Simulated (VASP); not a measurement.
# Bands of BiPd along high-symmetry lines

Sobolevskite (BiPd), hexagonal, space group P6₃/mmc (No. 194); a = 4.114 Å and c = 5.534 Å. The bands below were calculated in VASP with the LDA functional (8 × 8 × 6 k-points). Zero is the Fermi level.

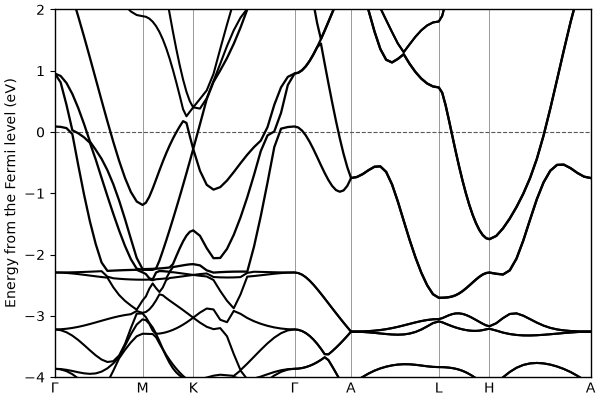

There is no gap: four bands pass through the Fermi level on the path. The lowest of them runs from −2.71 eV at L to 0.09 eV at Γ. Another, higher up, runs from −2.71 eV at L to 1.44 eV between Γ and A (about 47 % of the way from Γ). Spin–orbit coupling is left out; with Bi in the crystal it would split and shift some of these bands, gaps included.

Measured cost: 1.9 min on 4 MPI ranks of AMD EPYC 7R43 (Zen 3), shared host (VASP, SCF and bands, LDA, BiPd, 4 atoms, k-mesh 8×8×6, cutoff 400 eV).
